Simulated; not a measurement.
# V_C in MgB2C2 (Pnnm), charge +2, part 2 of 2

One charge state (+2) of a vacancy in MgB2C2 (Pnnm), run in a cell of 80 host atoms with 1 C taken out.

Plane-wave PAW DFT, PBEsol; relaxation and single points of a defect supercell at fixed charge in a uniform background.

So far: Starting point; Relaxing the atoms, PBEsol.

## 3. Levels and charges at this geometry

Level of this step: plane-wave PAW DFT, PBEsol; single point of a charged defect supercell on the structure relaxed with PBEsol.

Defect states can disperse in a cell of this size, so the energy is taken again at a 2×2×2 shifted mesh, on the relaxed structure. This run also reports how far each state near the gap is spread.

The sampling is now a 2×2×2 shifted mesh.

qp2.point/input.yaml reads:

```yaml
crystal:
  checkpoint: "../qp2.relax.run"
  host: checkpoint
total_charge: 2
basis:
  ecutwfc: 420
  xc_grid: 2
hamiltonian:
  xc: pbesol
kpoints:
  mp_grid: { grid: [2, 2, 2], shift: [0.5, 0.5, 0.5] }
scf:
  occupations: { method: fermi_dirac, width: 0.01 }
  max_iter: 60
output:
  forces: true
  eigenvalues: true
  charged_corrections:
    epsilon: [10.49, 6.47, 9.37]
    static_epsilon: [15.98, 10.31, 13.23]
    defect_position: [0.497092, 0.282568, 0.625]
  eigenstates: { localisation: true }
  populations: true
  band_densities: [{ bands: [v1, v1] }, { bands: [c1, c1] }]
  write_density: true
  write_potential: true
  volumetric_format: npy
checkpoint:
  read: "../qp2.relax.run"
  write: "../qp2.point.run"
  compress: false
  write_wavefunctions: false
  write_every: 100000
```

Run with:

```sh
$ dft run input.yaml --threads 4 --pin off --max-ram 6594MiB --backend cpu --events-out ev --progress --plain --runs-dir out
```

Numbers of over 12 decimals in the logs are rounded to 6 here.

Output:

```text
[...]
crystal.checkpoint: the structure is that of <dir>, a `relax` run, at its step 10: its result, under pbesol at a charge of 2 e; 79 atoms read, 0 with a starting moment; crystal.structure_sha256 for this input is
[...]
Crystal: 79 atoms, lattice volume = 732.606 Å³
Basis set: ecut = 420 eV, 14317 PW (Γ), exchange–correlation on 120×120×150 points (8 copies of the dense FFT grid, shifted against one another)
Bands: 268, of which v1, the nominal top of the filled ones, is band 189 counted from 1 (188 counted from 0)
Symmetry: 1 space group operations
[...]
k-points: 4 of 8 (time reversal used)
[...]
iter 1 solved again at ethr=3.57e-5 eV; its pass at ethr=3.10e-3 eV (dr2=1.35e-1 eV) is discarded
[...]
SCF iter   7: F=-43150.061194 eV  HF=-43150.061194 eV  |F-HF|=2.63e-9  |Δ(HF+E_count)|=   8.59e-8  Δρ=1.10e-6  dr2=1.06e-8  ethr=2.65e-11  ⟨swp⟩=16.2  Hψ=8451  notcnv=0
SCF 1 converged in 7 iterations: F = -43150.061194 eV  dr2 = 1.06e-8
[...]
SCF converged after 7 iterations
Free energy (F): -43150.061194 eV
[...]
Internal energy: -43150.061194 eV  (E = F + TS)
E sigma→0 (E₀):  -43150.061194 eV
Fermi energy:    8.254184 eV
[...]
--- Forces (eV/Å), atoms counted from 1 ---
  atom   1  Mg     0.00559177    -0.04628212    -0.00041750
  atom   2  Mg    -0.01733439    -0.06730973    -0.00043854
  [... 39 atoms left out ...]
  atom  42  Mg     0.01340185    -0.09004745     0.00143444
  [... 1 atom left out ...]
  atom  44  Mg    -0.01479703     0.10537127    -0.03313123
  atom  45  B      0.00652855    -0.02197883    -0.00009016
  [... 6 atoms left out ...]
  atom  52  B     -0.01846721     0.05037148    -0.20108166
  [... 3 atoms left out ...]
  atom  56  C      0.09441857     0.04219238     0.00929134
  atom  57  C      0.05813307    -0.00536023     0.19904698
  [... 5 atoms left out ...]
  atom  63  Mg    -0.01435414     0.10489749     0.03389316
  [... 7 atoms left out ...]
  atom  71  B     -0.01770986     0.04883406     0.19864027
  [... 4 atoms left out ...]
  atom  76  C      0.09395080     0.04231159    -0.01069006
  atom  77  C      0.05894550    -0.00607165    -0.19713409
  [... 2 atoms left out ...]
  max |Σ_I F_I| component: 1.28e-4 eV/Å
[...]
F Makov-Payne    = n/a  (the rows are of the electrons' constant alone; dft place-levels tells what screens the charge)
[...]
--- Band table (eV) ---
[...]
[... further k-points left out ...]
--- Löwdin populations: 79 sites ---
  site symbol       q [e]
     0     Mg      8.3015
     1     Mg      8.3021
  [... 39 atoms left out ...]
    41     Mg      8.3393
  [... 1 atom left out ...]
    43     Mg      8.3378
    44      B      3.2589
  [... 6 atoms left out ...]
    51      B      3.1398
  [... 3 atoms left out ...]
    55      C      4.5809
    56      C      4.5960
  [... 5 atoms left out ...]
    62     Mg      8.3378
  [... 7 atoms left out ...]
    70      B      3.1396
  [... 4 atoms left out ...]
    75      C      4.5810
    76      C      4.5960
  [... 2 atoms left out ...]
  spilling = 0.005061 (of n_electrons = 378.000000)
--- Band densities, each state counted as filled ---
  window                                       electrons  max residual (eV)  cut levels
  bands: [v1, v1]                               2.000000             1.7e-9           0
  bands: [c1, c1]                               2.000000             2.5e-4           0
```

Run time: 62 s. Hardware: 4 threads of Arm Neoverse V2, shared host; peak memory 3.6 GiB.

Under PBEsol at a 2×2×2 shifted mesh the largest force component on this structure is 0.32 eV/Å, so it isn't at rest in these settings.

States next to the filling edge at the first k-point, on the run's own zero (eigenstates.tsv). The participation number counts the atoms that a state is spread over, of 79; bands count from 0.

| spin | band | energy (eV) | occupation | participation | largest share on | share |
| --- | --- | --- | --- | --- | --- | --- |
| both | 183 | 7.059 | 2.00 | 39.9 | C14 | 0.07 |
| both | 184 | 7.111 | 2.00 | 33.6 | C33 | 0.08 |
| both | 185 | 7.167 | 2.00 | 38.2 | C16 | 0.06 |
| both | 186 | 7.293 | 2.00 | 34.1 | B45 | 0.09 |
| both | 187 | 7.519 | 2.00 | 32.7 | C13 | 0.04 |
| both | 188 | 7.668 | 2.00 | 47.4 | C14 | 0.04 |
| both | 189 | 9.026 | 0.00 | 27.2 | B45 | 0.11 |
| both | 190 | 9.281 | 0.00 | 32.5 | B45 | 0.08 |
| both | 191 | 9.371 | 0.00 | 45.1 | B65 | 0.04 |
| both | 192 | 9.634 | 0.00 | 46.0 | B26 | 0.05 |
| both | 193 | 9.741 | 0.00 | 47.2 | B11 | 0.05 |

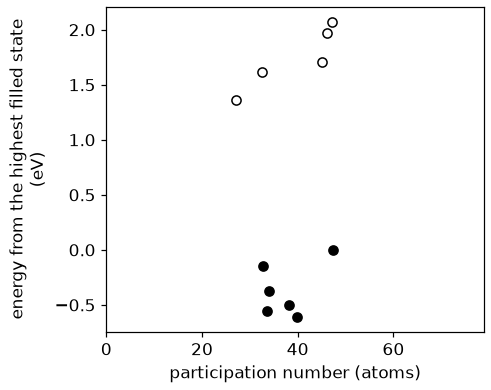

States next to the filling edge at the first k-point: energy against spread. Filled marks are occupied, open marks empty.

Under PBEsol at the first k-point of a 2×2×2 shifted mesh, the highest filled state is spread over 47 of 79 atoms, and the lowest empty one, 1.36 eV above it, is spread over 27 of 79 atoms.

Valence electrons by atom (Löwdin), nearest atoms first, with the excess over far atoms of the same element, which can also hold differences between inequivalent host sites (the log counts sites from 0):

| atom | distance from the centre (Å) | electrons | excess |
| --- | --- | --- | --- |
| B45 | 1.67 | 3.259 | 0.140 |
| B71 | 1.79 | 3.140 | 0.020 |
| B52 | 1.79 | 3.140 | 0.021 |
| Mg63 | 2.34 | 8.338 | 0.036 |
| Mg44 | 2.34 | 8.338 | 0.036 |
| Mg42 | 2.38 | 8.339 | 0.037 |
| C76 | 2.70 | 4.581 | -0.043 |
| C56 | 2.70 | 4.581 | -0.043 |

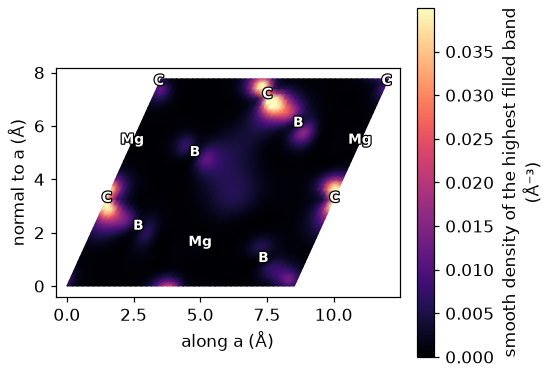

Smooth density of the highest filled band in the ab plane at fractional z = 0.625, through the centre, with atoms of Mg and B and C within 0.45 Å of it.

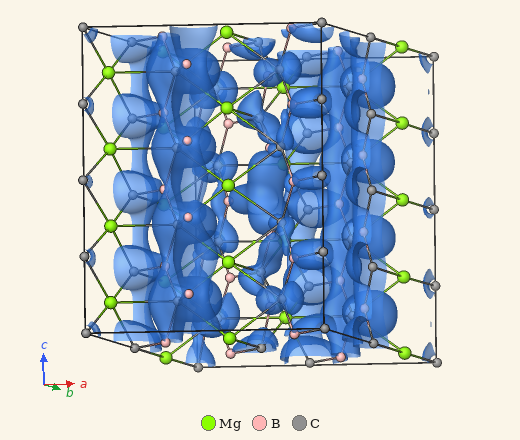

Surface of smooth density of the highest filled band = 0.0043 Å⁻³, which holds about 70 % of the integral of its size.

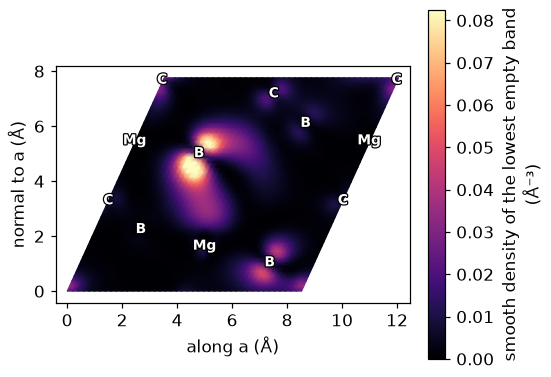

Smooth density of the lowest empty band in the ab plane at fractional z = 0.625, through the centre, with atoms of Mg and B and C within 0.45 Å of it.

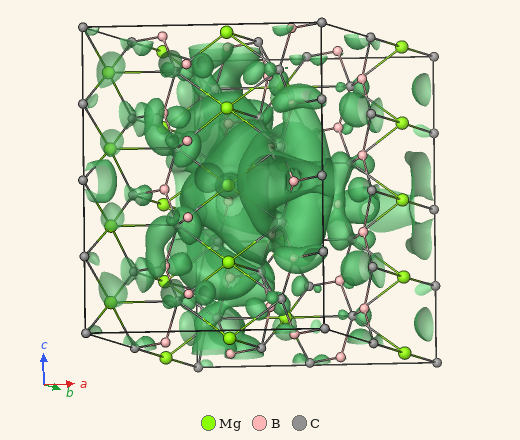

Surface of smooth density of the lowest empty band = 0.0034 Å⁻³, which holds about 70 % of the integral of its size.

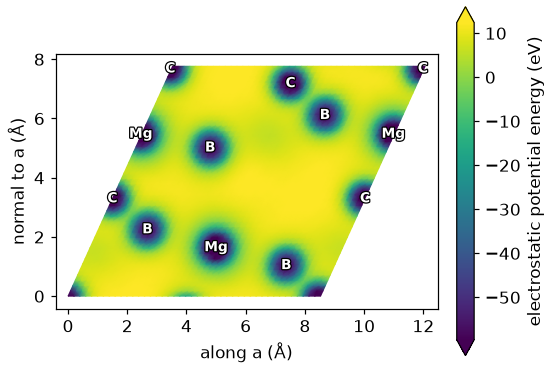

Electrostatic potential energy in the ab plane at fractional z = 0.625, through the centre, with atoms of Mg and B and C within 0.45 Å of it. With pseudopotentials it is smooth inside the atoms' cores, unlike the true potential.

From the caveats of place-levels on the PBEsol run of this state at a 2×2×2 shifted mesh, each cut to its opening words:

- charge +2: how wide its charge is, is not read beside other atoms or cores, and a band state would take no correction
- charge +2: the host's ions (past the first shell or, of a walk that freed a part, those that it held) aren't shown at rest: they stand up to 0.071 Å off their sites, 0.65 [...]
- charge +2: the far atoms show a dipole or second moment of the defect's charge, for which the correction takes or leaves out 0.075 eV: further moments aren't read, and [...]
- charge +2: its sublattices stand up to 0.0260 Å off the host's, which by the two runs' forces adds about -0.03 eV to its energy against the host's, and moves the band [...]
- charge +2: its displacements don't fall off away from the defect: farther atoms stand 0.023 Å off the host's places

## 4. Summary of results

| Quantity | Value |
| --- | --- |
| charge | +2 |
| total moment | none, the run has no spin polarisation |
| energy gained in the first finished relaxation of this state as set up | 2.82 eV, from the randomly displaced start |
| largest displacement from the ideal sites | 0.21 Å |
| atoms nearest to the centre | B 1.67, B 1.79, B 1.79, Mg 2.34, Mg 2.34, Mg 2.38 Å |
| correction by place-levels, image charge and alignment (PBEsol) | 0.42 eV |
| highest filled state at the first k-point | spread over 47 of 79 atoms |
| lowest empty state at the first k-point | 1.36 eV above it, spread over 27 of 79 atoms |

**Reading.** At charge +2 the cell relaxes by 2.82 eV from its start (a figure that depends in part on that start) in its first finished relaxation; after the last one (PBEsol) atoms stand up to 0.21 Å from the ideal sites; at the first k-point the highest filled state is spread over 47 of 79 atoms and the lowest empty one lies 1.36 eV above it. place-levels (PBEsol) holds charge +2 at 0 μB, and puts (+3/+2) at -0.03 eV (with band filling) and (+2/+1) at 0.32 eV above the valence top, with a gap of 1.27 eV. The energy fell by 2.820 eV from the randomly displaced start; against the sites as typed, B71 ends farthest off, by 0.21 Å, once the mean shift is taken out. Keep in mind: the images are only 8.5 Å apart; PBEsol makes the gap too small and tends to spread out bound carriers; force components of up to 0.32 eV/Å remain in a run at the final settings.

[Logs are printed without paths, hosts, clocks, repeated set-up lines and the standing remarks that a program may print on its own settings, such as how far it seeks lower states.]

[Hosts, paths, dates, database ids (printed as entryN), source tags and the programs' standing remarks are cut or masked in the printed files.]

[A defect's name tells the site on which it was built; relaxed atoms can leave that site.]

[For some hosts the program warned that the k-mesh of the response run may be too coarse for force constants and the static dielectric constant; such warnings are not shown here.]
